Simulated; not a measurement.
# In3GaN4: symmetry broken, then relaxed, part 2 of 2

The task, for In3GaN4: disturb the structure and relax it again.

DFT LDA, scalar-relativistic, plane waves, PAW. Earlier steps stand in the parts before.

## 8. Relaxation of the disturbed structure

File input.yaml:

```yaml
crystal:
  lattice:
    - [3.4130170292, 0.0, 0.0]
    - [-1.7065085146, 2.9557594509, 0.0]
    - [0.0, 0.0, 11.1399869661]
  atoms:
    - { symbol: In, position: [-0.0114256167, 0.041209071, 0.7574208614] }
    - { symbol: In, position: [0.3219077166, 0.7078757376, 0.0167304466] }
    - { symbol: In, position: [0.3219077166, 0.7078757376, 0.4978710176] }
    - { symbol: Ga, position: [0.00685537, -0.0247254426, 0.2419340549] }
    - { symbol: "N", position: [0.00685537, -0.0247254426, 0.0704332245] }
    - { symbol: "N", position: [0.00685537, -0.0247254426, 0.5529685513] }
    - { symbol: "N", position: [0.3401887034, 0.6419412241, 0.2911656121] }
    - { symbol: "N", position: [0.3401887034, 0.6419412241, 0.8122742313] }
basis:
  ecutwfc: 420
kpoints:
  mp_grid: { grid: [12, 12, 4] }
hamiltonian:
  xc: lda
scf:
  occupations: { method: gaussian, width: 0.03 }
output:
  forces: true
  stress: true
  eigenvalues: true
relax:
  adjacent_minimum: "off"
  f_tol: 0.01
  max_steps: 80
  cell: { stress_tol: 0.1 }
```

The run is started by

```
$ dft run input.yaml --threads 2 --pin off --max-ram 5120MiB --backend cpu --events-out ev --progress --plain --runs-dir out
```

Log:

```text
Warning: RAYON_NUM_THREADS=2 ignored (pool sized by the plan → 2); use --threads N
Engine: dft, x86_64-unknown-linux-gnu
Pseudopotentials: kind: paw
Pseudopotential: In, paw, valence charge 13, recommended cutoff 420 eV (normal), In.paw
Pseudopotential: Ga, paw, valence charge 13, recommended cutoff 420 eV (normal), Ga.paw
Pseudopotential: N, paw, valence charge 5, recommended cutoff 420 eV (normal), N.paw
Functional definition: SPW92
  exchange = slater_x
  correlation = pw_c
Crystal: 8 atoms, lattice volume = 112.381 Å³
Basis set: ecut = 420 eV, 2173 PW (Γ)
Bands: 44, of which v1, the nominal top of the filled ones, is band 36 counted from 1 (35 counted from 0)
Symmetry: 1 space group operations
Space group: P1 (ITA 1), of the structure as read, at distance tolerance 4.8e-5 Å
k-points: 292 of 576 (time reversal used)
Non-local potential: In, projectors of the file, l = 0: 2, l = 1: 2, l = 2: 2, l = 3: 2
Non-local potential: Ga, projectors of the file, l = 0: 2, l = 1: 2, l = 2: 3, l = 3: 1
Non-local potential: N, projectors of the file, l = 0: 2, l = 1: 2, l = 2: 1
PAW form: soft (Blöchl's): semilocal exchange-correlation on the pseudo side does not see the compensation charge
PAW frozen core: In, regenerated for the run's functional, and the local potential with it (the file was generated under x = pbe(κ = 0.804, μ = 0.2195149727645171), c = pbe(β = 0.06672455060314922))
PAW frozen core: Ga, regenerated for the run's functional, and the local potential with it (the file was generated under x = pbe(κ = 0.804, μ = 0.2195149727645171), c = pbe(β = 0.06672455060314922))
PAW frozen core: N, regenerated for the run's functional, and the local potential with it (the file was generated under x = pbe(κ = 0.804, μ = 0.2195149727645171), c = pbe(β = 0.06672455060314922))
PAW one-centre angular grid: In, 590 points (default); XC on 64 Gauss nodes
PAW one-centre angular grid: Ga, 590 points (default); XC on 64 Gauss nodes
PAW one-centre angular grid: N, 110 points (default); XC on 64 Gauss nodes
Initial density: superposition of atomic densities (neutral atoms: chi_scale 0, normalization atom), corrected by the library's trained network
Initial wavefunctions: pseudopotential atomic-orbital guess
Functional: x = slater, c = lda
SCF iter   1: F=—  HF=-21572.689750 eV  |F-HF|=—  |Δ(HF+E_count)|=         —  Δρ=1.51e-2  dr2=2.63e-1  ethr=1.77e-3  ⟨swp⟩=6.7  Hψ=54604  notcnv=0  defer=5
preconditioner: auto → Resta (q_TF=auto, 2.533 Å⁻¹)  ε∞=4.8  [insulator: Δε(μ)=0.049 eV  Ē_g=15.184 eV  σ=0.030 eV  W_gap=0.73  n_scr=38 (ndim 8)  ℏωp=29.7 eV  f_vac=0.010  D(μ)=0.11/eV (n_scr^D=0)  ε∞_Penn≈4.8]
SCF iter   2: F=—  HF=-21572.620284 eV  |F-HF|=—  |Δ(HF+E_count)|=   6.95e-2  Δρ=4.52e-3  dr2=1.32e-2  ethr=3.66e-4  ⟨swp⟩=2.2  Hψ=20225  notcnv=0  defer=1034
SCF iter   3: F=—  HF=-21572.616151 eV  |F-HF|=—  |Δ(HF+E_count)|=   4.13e-3  Δρ=1.74e-3  dr2=2.68e-3  ethr=1.84e-5  ⟨swp⟩=2.1  Hψ=20259  notcnv=0  defer=1034
SCF iter   4: F=—  HF=-21572.615308 eV  |F-HF|=—  |Δ(HF+E_count)|=   8.43e-4  Δρ=4.66e-4  dr2=2.38e-4  ethr=3.73e-6  ⟨swp⟩=2.6  Hψ=22371  notcnv=0  defer=1034
SCF iter   5: F=—  HF=-21572.615259 eV  |F-HF|=—  |Δ(HF+E_count)|=   4.91e-5  Δρ=1.34e-4  dr2=1.96e-5  ethr=3.31e-7  ⟨swp⟩=2.1  Hψ=21146  notcnv=0  defer=1034
SCF iter   6: F=—  HF=-21572.615251 eV  |F-HF|=—  |Δ(HF+E_count)|=   8.43e-6  Δρ=5.68e-5  dr2=4.81e-6  ethr=2.72e-8  ⟨swp⟩=2.0  Hψ=22202  notcnv=0  defer=1034
SCF iter   7: F=—  HF=-21572.615250 eV  |F-HF|=—  |Δ(HF+E_count)|=   9.01e-7  Δρ=1.81e-5  dr2=5.52e-7  ethr=6.68e-9  ⟨swp⟩=2.3  Hψ=20226  notcnv=0  defer=1034
SCF iter   8: F=-21572.615250 eV  HF=-21572.615250 eV  |F-HF|=7.21e-9  |Δ(HF+E_count)|=   3.88e-8  Δρ=3.54e-6  dr2=2.20e-8  ethr=1.39e-10  ⟨swp⟩=9.8  Hψ=55372  notcnv=0
SCF 1 converged in 8 iterations: F = -21572.615250 eV  dr2 = 2.20e-8
relax step   1: F+E_penalty+E_count = -21572.61524966 eV  Δ(F+E_penalty+E_count) = +0.000e0 eV  max|allowed force component| = 5.199e0 eV/Å  Δτ_max = 0.0000 Å  P = +8.259 GPa  Ω = 112.381 Å³  (8 SCF iters, dr2 threshold 1.00e-7 eV, accepted)
Crystal: 8 atoms, lattice volume = 110.510 Å³
Basis set: ecut = 420 eV, 2155 PW (Γ)
Initial density: handed on by an earlier stage of this run
Initial wavefunctions: those handed on with the density
iter 1 solved again at ethr=2.28e-4 eV; its pass at ethr=3.10e-3 eV (dr2=1.64e-1 eV) is discarded
SCF iter   1: F=—  HF=-21574.396009 eV  |F-HF|=—  |Δ(HF+E_count)|=         —  Δρ=1.71e-2  dr2=1.67e-1  ethr=2.28e-4  ⟨swp⟩=2.1  Hψ=63800  notcnv=0
preconditioner: auto → Resta (q_TF=auto, 2.540 Å⁻¹)  ε∞=4.8  [insulator: Δε(μ)=0.189 eV  Ē_g=15.359 eV  σ=0.030 eV  W_gap=1.00  n_scr=38 (ndim 8)  ℏωp=30.0 eV  f_vac=0.007  D(μ)=0.00/eV (n_scr^D=0)  ε∞_Penn≈4.8]
SCF iter   2: F=—  HF=-21574.344671 eV  |F-HF|=—  |Δ(HF+E_count)|=   5.13e-2  Δρ=7.69e-3  dr2=3.38e-2  ethr=2.28e-4  ⟨swp⟩=3.1  Hψ=25640  notcnv=0
SCF iter   3: F=—  HF=-21574.334791 eV  |F-HF|=—  |Δ(HF+E_count)|=   9.88e-3  Δρ=1.26e-3  dr2=2.39e-3  ethr=4.70e-5  ⟨swp⟩=2.2  Hψ=24539  notcnv=0
SCF iter   4: F=—  HF=-21574.334307 eV  |F-HF|=—  |Δ(HF+E_count)|=   4.83e-4  Δρ=3.46e-4  dr2=1.81e-4  ethr=3.32e-6  ⟨swp⟩=2.0  Hψ=23402  notcnv=0
SCF iter   5: F=—  HF=-21574.334249 eV  |F-HF|=—  |Δ(HF+E_count)|=   5.80e-5  Δρ=1.93e-4  dr2=3.79e-5  ethr=2.52e-7  ⟨swp⟩=2.0  Hψ=23225  notcnv=0
SCF iter   6: F=—  HF=-21574.334217 eV  |F-HF|=—  |Δ(HF+E_count)|=   3.23e-5  Δρ=4.98e-5  dr2=4.88e-6  ethr=5.27e-8  ⟨swp⟩=2.0  Hψ=22752  notcnv=0
SCF iter   7: F=-21574.334216 eV  HF=-21574.334216 eV  |F-HF|=1.06e-7  |Δ(HF+E_count)|=   8.39e-7  Δρ=1.14e-5  dr2=2.17e-7  ethr=1.11e-9  ⟨swp⟩=7.7  Hψ=60596  notcnv=0
SCF 2 converged in 7 iterations: F = -21574.334216 eV  dr2 = 2.17e-7
relax step   2: F+E_penalty+E_count = -21574.33421601 eV  Δ(F+E_penalty+E_count) = -1.719e0 eV  max|allowed force component| = 1.702e0 eV/Å  Δτ_max = 0.1376 Å  P = +4.154 GPa  Ω = 110.510 Å³  energy of the carried Pulay correction = +5.839e-3 eV  (7 SCF iters, dr2 threshold 8.00e-7 eV, accepted)
Crystal: 8 atoms, lattice volume = 113.124 Å³
Basis set: ecut = 420 eV, 2179 PW (Γ)
iter 1 solved again at ethr=1.88e-4 eV; its pass at ethr=3.10e-3 eV (dr2=1.36e-1 eV) is discarded
SCF iter   1: F=—  HF=-21574.799606 eV  |F-HF|=—  |Δ(HF+E_count)|=         —  Δρ=1.27e-2  dr2=1.35e-1  ethr=1.88e-4  ⟨swp⟩=2.3  Hψ=70390  notcnv=0
preconditioner: auto → Resta (q_TF=auto, 2.530 Å⁻¹)  ε∞=4.8  [insulator: Δε(μ)=0.582 eV  Ē_g=15.177 eV  σ=0.030 eV  W_gap=0.57  n_scr=38 (ndim 8)  ℏωp=29.6 eV  f_vac=0.009  D(μ)=0.20/eV (n_scr^D=2)  ε∞_Penn≈4.8]
SCF iter   2: F=—  HF=-21574.761334 eV  |F-HF|=—  |Δ(HF+E_count)|=   3.83e-2  Δρ=5.59e-3  dr2=2.77e-2  ethr=1.88e-4  ⟨swp⟩=3.0  Hψ=25283  notcnv=0
SCF iter   3: F=—  HF=-21574.752872 eV  |F-HF|=—  |Δ(HF+E_count)|=   8.46e-3  Δρ=1.07e-3  dr2=1.50e-3  ethr=3.85e-5  ⟨swp⟩=3.0  Hψ=25677  notcnv=0
SCF iter   4: F=—  HF=-21574.752538 eV  |F-HF|=—  |Δ(HF+E_count)|=   3.33e-4  Δρ=1.86e-4  dr2=3.46e-5  ethr=2.09e-6  ⟨swp⟩=2.2  Hψ=17685  notcnv=0
SCF iter   5: F=—  HF=-21574.752547 eV  |F-HF|=—  |Δ(HF+E_count)|=   9.17e-6  Δρ=1.33e-4  dr2=1.13e-5  ethr=4.80e-8  ⟨swp⟩=2.0  Hψ=23234  notcnv=0
SCF iter   6: F=—  HF=-21574.752532 eV  |F-HF|=—  |Δ(HF+E_count)|=   1.50e-5  Δρ=2.96e-5  dr2=9.08e-7  ethr=1.56e-8  ⟨swp⟩=2.0  Hψ=22961  notcnv=0
SCF iter   7: F=-21574.752532 eV  HF=-21574.752532 eV  |F-HF|=7.39e-9  |Δ(HF+E_count)|=   2.12e-7  Δρ=5.03e-6  dr2=3.25e-8  ethr=1.11e-9  ⟨swp⟩=6.0  Hψ=47537  notcnv=0
SCF 3 converged in 7 iterations: F = -21574.752532 eV  dr2 = 3.25e-8
relax step   3: F+E_penalty+E_count = -21574.75253248 eV  Δ(F+E_penalty+E_count) = -4.183e-1 eV  max|allowed force component| = 2.942e-1 eV/Å  Δτ_max = 0.1090 Å  P = -1.341 GPa  Ω = 113.124 Å³  energy of the carried Pulay correction = -2.292e-3 eV  (7 SCF iters, dr2 threshold 8.00e-7 eV, accepted)
[... 11 lines left out ...]
relax step   4: F+E_penalty+E_count = -21574.77164067 eV  Δ(F+E_penalty+E_count) = -1.911e-2 eV  max|allowed force component| = 3.704e-1 eV/Å  Δτ_max = 0.0380 Å  P = +1.030 GPa  Ω = 111.789 Å³  energy of the carried Pulay correction = +1.835e-3 eV  (6 SCF iters, dr2 threshold 8.00e-7 eV, accepted)
[... 10 lines left out ...]
relax step   5: F+E_penalty+E_count = -21574.77909632 eV  Δ(F+E_penalty+E_count) = -7.456e-3 eV  max|allowed force component| = 2.641e-2 eV/Å  Δτ_max = 0.0127 Å  P = +0.031 GPa  Ω = 112.353 Å³  energy of the carried Pulay correction = +8.474e-5 eV  (6 SCF iters, dr2 threshold 8.00e-7 eV, accepted)
[... 11 lines left out ...]
relax step   6: F+E_penalty+E_count = -21574.77904317 eV  Δ(F+E_penalty+E_count) = +5.315e-5 eV  max|allowed force component| = 5.303e-3 eV/Å  Δτ_max = 0.0013 Å  P = -0.013 GPa  Ω = 112.384 Å³  energy of the carried Pulay correction = -1.093e-5 eV  (6 SCF iters, dr2 threshold 4.36e-8 eV, accepted)
Initial wavefunctions: pseudopotential atomic-orbital guess (no wavefunctions were taken with the density)
iter 1 solved again at ethr=2.47e-8 eV; its pass at ethr=3.10e-3 eV (dr2=1.78e-5 eV) is discarded
SCF iter   1: F=—  HF=-21574.779057 eV  |F-HF|=—  |Δ(HF+E_count)|=         —  Δρ=7.11e-7  dr2=5.64e-10  ethr=2.47e-8  ⟨swp⟩=3.9  Hψ=88846  notcnv=0
eigensolver tolerance schedule: the retry pair's looser diagonalisation over-reported the residual by 31513.23 of it (diagonalisation noise at 0.33 of the residual, at the tolerance the schedule requests for it); recorded, not acted on — ethr = c·dr2/N_el stays at c = 1.0e-1
preconditioner: auto → Resta (q_TF=auto, 2.533 Å⁻¹)  ε∞=4.8  [insulator: Δε(μ)=0.074 eV  Ē_g=15.213 eV  σ=0.030 eV  W_gap=0.91  n_scr=38 (ndim 8)  ℏωp=29.7 eV  f_vac=0.007  D(μ)=0.04/eV (n_scr^D=0)  ε∞_Penn≈4.8]
SCF iter   2: F=—  HF=-21574.779058 eV  |F-HF|=—  |Δ(HF+E_count)|=   4.20e-7  Δρ=4.07e-7  dr2=1.89e-10  ethr=1.00e-12  ⟨swp⟩=3.4  Hψ=33986  notcnv=0
iter 3 did not close the SCF: its close was put off for the readings that it lacked (scf_convergence_deferred on its scf_iter line)
SCF iter   3: F=-21574.779058 eV  HF=-21574.779058 eV  |F-HF|=2.91e-11  |Δ(HF+E_count)|=  1.46e-11  Δρ=1.88e-7  dr2=6.45e-11  ethr=1.00e-12  ⟨swp⟩=1.0  Hψ=12848  notcnv=0
iter 4 did not close the SCF: its close was put off for the readings that it lacked (scf_convergence_deferred on its scf_iter line)
SCF iter   4: F=-21574.779058 eV  HF=-21574.779058 eV  |F-HF|=1.82e-11  |Δ(HF+E_count)|=  1.46e-11  Δρ=8.20e-8  dr2=6.89e-12  ethr=1.00e-12  ⟨swp⟩=1.0  Hψ=12848  notcnv=0
iter 5 did not close the SCF: its close was put off for the readings that it lacked (scf_convergence_deferred on its scf_iter line)
SCF iter   5: F=-21574.779058 eV  HF=-21574.779058 eV  |F-HF|=3.64e-12  |Δ(HF+E_count)|=    0.00e0  Δρ=5.40e-8  dr2=2.89e-12  ethr=1.00e-12  ⟨swp⟩=1.0  Hψ=12848  notcnv=0
iter 6 did not close the SCF: its close was put off for the readings that it lacked (scf_convergence_deferred on its scf_iter line)
SCF iter   6: F=-21574.779058 eV  HF=-21574.779058 eV  |F-HF|=7.28e-12  |Δ(HF+E_count)|=    0.00e0  Δρ=1.59e-8  dr2=2.19e-13  ethr=1.00e-12  ⟨swp⟩=1.0  Hψ=12848  notcnv=0
SCF iter   7: F=-21574.779058 eV  HF=-21574.779058 eV  |F-HF|=0.00e0  |Δ(HF+E_count)|=    0.00e0  Δρ=3.83e-9  dr2=1.82e-14  ethr=1.00e-12  ⟨swp⟩=2.0  Hψ=30965  notcnv=0
SCF 7 converged in 7 iterations: F = -21574.779058 eV  dr2 = 1.82e-14
relax step   7: F+E_penalty+E_count = -21574.77905755 eV  Δ(F+E_penalty+E_count) = -1.439e-5 eV  max|allowed force component| = 5.304e-3 eV/Å  Δτ_max = 0.0000 Å  P = -0.010 GPa  Ω = 112.384 Å³  stress off target by 1.09e-2 GPa  SCF on the basis re-selected at this cell (its energy is not comparable with the rows above)  (7 SCF iters)
basis re-selected at this cell: Δ(F+E_penalty+E_count) = -1.439e-5 eV, ΔP = +0.004 GPa vs the last step (what re-selecting the basis moved, of the pressure what is left beyond the Pulay correction that the steps carried, after the strain that the cell walked since its last selection, with what the two solves' SCF thresholds leave and, on support functions, any second-order correction that the steps lacked; it is no measure of the basis error at this ecutwfc). This SCF's stress stands 1.09e-2 GPa from its target on what of the cell is left free (relax.cell.stress_tol is 1.00e-1 GPa) and its largest allowed force component is 5.30e-3 eV/Å (relax.f_tol is 1.00e-2 eV/Å): within both
SCF converged after 7 iterations
Free energy (F): -21574.779058 eV
Harris-Foulkes:  -21574.779058 eV  (|F-HF|=0.00e0)
Internal energy: -21574.779039 eV  (E = F + TS)
E sigma→0 (E₀):  -21574.779048 eV
Entropy (-TS):   -0.000018 eV (-0.002 meV/atom)
Fermi energy:    9.783599 eV
--- Per-component energies (eV) ---
  E_band       = -8.333981
  E_kinetic    = 1371.711443
  E_local      = -5775.885707  (includes V_loc(G=0)·N_el)
  E_nonlocal   = 1735.992688
  E_hartree    = 2374.037417
  E_xc         = -943.876816
  E_vxc        = -662.179894  (∫ρ·V_xc dr)
  E_paw        = -14445.097363  (= ΣΔE_a)
  E_vpaw       = -1426.047645  (= ΣTr[D̂ρ^β])
  E_aug_tail   = 0.000293  (compensation charges beyond the density's cutoff)
  E_ewald      = -5894.563258
  E_core_change = 2.902265  (= ΣΔE_core)
  E_smearing   = -0.000018  (= −TS)
  E_closure    = 0.000000  (closes the sum)
  Σ components = -21574.779058   (vs F -21574.779058, Δ=0.00e0)
--- Forces (eV/Å), atoms counted from 1 ---
  atom   1  In    -0.00011059     0.00000076    -0.00074570
  atom   2  In     0.00011336    -0.00000002    -0.00292251
  atom   3  In     0.00010765     0.00002014     0.00334115
  atom   4  Ga     0.00009637    -0.00001983    -0.00028409
  atom   5  N     -0.00011983    -0.00002473     0.00466137
  atom   6  N     -0.00012237    -0.00001319     0.00115812
  atom   7  N     -0.00006296     0.00001561    -0.00530425
  atom   8  N      0.00009840     0.00002123     0.00009365
  max |Σ_I F_I| component: 2.27e-6 eV/Å
--- Stress (GPa, compression-positive) ---
       -0.010761      -0.000099      -0.000061
       -0.000099      -0.010785      -0.000113
       -0.000061      -0.000113      -0.007119
  P = ⅓ Tr σ = -0.0096 GPa (-0.096 kbar)
--- Band table (eV; the first three rows and the last of 292) ---
  k-point 0: bands = ["-5.4595", "-5.2528", "-5.2039", "-5.1455", "-4.1437", "-4.1437", "-4.0020", "-4.0020", "-3.9055", "-3.6971", "-3.6970", "-3.6327", "-3.6327", "-3.5811", "-3.5810", "-3.3035", "-3.3035", "-3.2249", "-3.2249", "-3.2117", "-3.1558", "-3.1558", "-3.0582", "-1.6346", "3.2508", "5.8705", "6.1571", "8.4383", "8.4383", "9.1570", "9.1571", "9.3217", "9.3217", "9.5098", "9.7430", "9.7430", "9.8170", "12.1276", "12.4709", "12.8879", "16.4037", "16.5713", "17.7218", "18.2790"]
  k-point 1: bands = ["-5.4545", "-5.2448", "-5.2087", "-5.1527", "-4.1438", "-4.1438", "-4.0020", "-4.0020", "-3.8841", "-3.6967", "-3.6967", "-3.6332", "-3.6332", "-3.5809", "-3.5809", "-3.4630", "-3.3041", "-3.3041", "-3.2243", "-3.2243", "-3.1559", "-3.1559", "-2.6956", "-1.8014", "3.5042", "5.0394", "6.9863", "8.4459", "8.4459", "8.8215", "9.0846", "9.0846", "9.4141", "9.4141", "9.7139", "9.7139", "10.4664", "11.8164", "12.5085", "12.9689", "16.2495", "16.8617", "17.7756", "18.2751"]
  k-point 2: bands = ["-5.4494", "-5.2333", "-5.2155", "-5.1615", "-4.1438", "-4.1438", "-4.0021", "-4.0021", "-3.8510", "-3.6963", "-3.6962", "-3.6336", "-3.6336", "-3.5974", "-3.5807", "-3.5807", "-3.3047", "-3.3047", "-3.2238", "-3.2238", "-3.1559", "-3.1559", "-2.2864", "-2.1421", "4.1137", "4.2122", "7.7505", "8.1087", "8.4543", "8.4543", "9.0367", "9.0368", "9.4967", "9.4967", "9.6704", "9.6704", "11.1128", "11.2805", "12.5212", "13.0305", "16.1889", "17.0580", "17.9032", "18.2712"]
  k-point 291: bands = ["-5.4175", "-5.3074", "-5.2585", "-5.0599", "-4.0790", "-4.0588", "-3.9891", "-3.9633", "-3.6602", "-3.6031", "-3.5248", "-3.5099", "-3.4203", "-3.4006", "-3.3071", "-3.2957", "-3.2304", "-3.1934", "-3.1250", "-3.0948", "-2.1240", "-1.4492", "-1.2924", "-1.0821", "3.3641", "3.7746", "4.3778", "4.4891", "6.5623", "6.7306", "7.0665", "7.5506", "7.9618", "8.2317", "8.4546", "8.6162", "12.8453", "13.1237", "13.8165", "14.2916", "15.5400", "15.8994", "16.2985", "16.9761"]
--- Relaxed structure (6 steps of the walk, 6 accepted, 1 SCFs on fresh bases) ---
  F+E_penalty+E_count = -21574.77905755 eV   max|allowed force component| = 5.304e-3 eV/Å   (the final SCF, on the basis selected at the relaxed cell)
  cell:  # Å, volume = 112.3844 Å³
    - [3.413067521749643, -9.138579907046218e-6, -1.9356153813673797e-6]
    - [-1.7065416751171756, 2.9558112493975335, 4.159621201241822e-6]
    - [-6.317791542009835e-6, 1.2029653121810298e-5, 11.139994217166166]
  atoms:
    - { symbol: In, position: [2.7353627059583007e-6, -2.8049277537056236e-6, 0.7492056796574814] }
    - { symbol: In, position: [0.3333313954965598, 0.6666703210588468, 0.008527854504125158] }
    - { symbol: In, position: [0.3333326527090607, 0.666664617862875, 0.48964707406785446] }
    - { symbol: Ga, position: [-3.766021067844221e-6, 2.1426462665330916e-6, 0.24686730516745453] }
    - { symbol: N, position: [2.646980563532628e-6, 3.93104830879301e-6, 0.07534362075467572] }
    - { symbol: N, position: [4.138689137492791e-6, -1.7502314293416056e-6, 0.5578877462947497] }
    - { symbol: N, position: [0.3333319326284616, 0.6666674034664364, 0.29611182782369944] }
    - { symbol: N, position: [0.33333159745457885, 0.66666280567645, 0.8172068914299594] }
```

It took 7.8 min on 2 threads of Intel Xeon Platinum 8259CL at 2.50GHz (Skylake/Cascade Lake), shared host; peak memory 1.3 GiB.

Relaxation path:

```
step  E - E(step 1) (eV/cell)  largest force component (eV/Å)  pressure (GPa)  volume (Å³)
   1                   0.0000                          5.1987            8.26       112.38
   2                  -1.7190                          1.7021            4.15       110.51
   3                  -2.1373                          0.2942           -1.34       113.12
   4                  -2.1564                          0.3704            1.03       111.79
   5                  -2.1638                          0.0264            0.03       112.35
   6                  -2.1638                          0.0053           -0.01       112.38
   7                  -2.1638                          0.0053           -0.01       112.38
```

Step 1 is the start. Step 7 repeats the geometry before it on a plane-wave basis chosen anew for that cell, so its energy need not be comparable with the rows above.

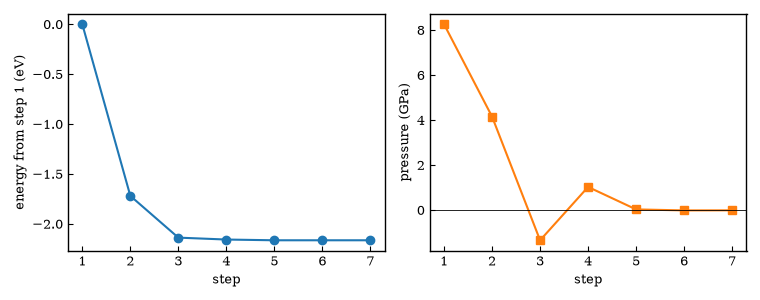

Energy and pressure along the relaxation.

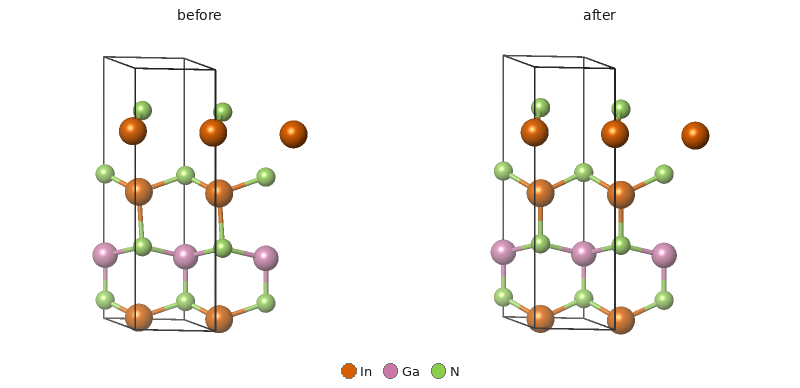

Before and after, at one scale.

|  | before | after | change |
| --- | --- | --- | --- |
| a (Å) | 3.413 | 3.413 | 0.0 % |
| b (Å) | 3.413 | 3.413 | 0.0 % |
| c (Å) | 11.140 | 11.140 | 0.0 % |
| volume (Å³/atom) | 14.05 | 14.05 | 0.0 % |
| shortest distance (Å) | 1.824 | 1.911 | +4.7 % |
| space group (0.01 Å) | P1 | P3m1 | changed |

## 9. Outcome

What follows sums up all 2 parts. Changes of volume or cell count from the first structure of part 1.

| quantity | value |
| --- | --- |
| cost of the disturbance (symmetry broken, then relaxed, step 5) | 270.5 meV/atom |
| end of the relaxation, from the reference (symmetry broken, then relaxed, step 5) | -0.0 meV/atom |
| final space group (symmetry broken, then relaxed, step 5) | P3m1 (tolerance 0.05 Å; reference P3m1) |
| volume change (symmetry broken, then relaxed, step 5) | +0.00 % |
| step 7, run with mp_grid.shift [0.5, 0.5, 0.5], preconditioner kerker_dos (against step 6) | 0.0 meV/atom; the gap on the mesh goes from 0.11 to 0.55 eV |

What this shows: Symmetry broken, then relaxed, step 5: the relaxation returns to the undisturbed structure, within 1.5 meV/atom: a sign of a true local minimum against this disturbance. The final runs have no spin polarisation, so a magnetic state may lie lower. Where forces pass 15 eV/Å atoms stand far too close, the PAW spheres overlap strongly and those numbers are rough.

Spin-orbit coupling is left out, though the cell holds In; it can move the gap.
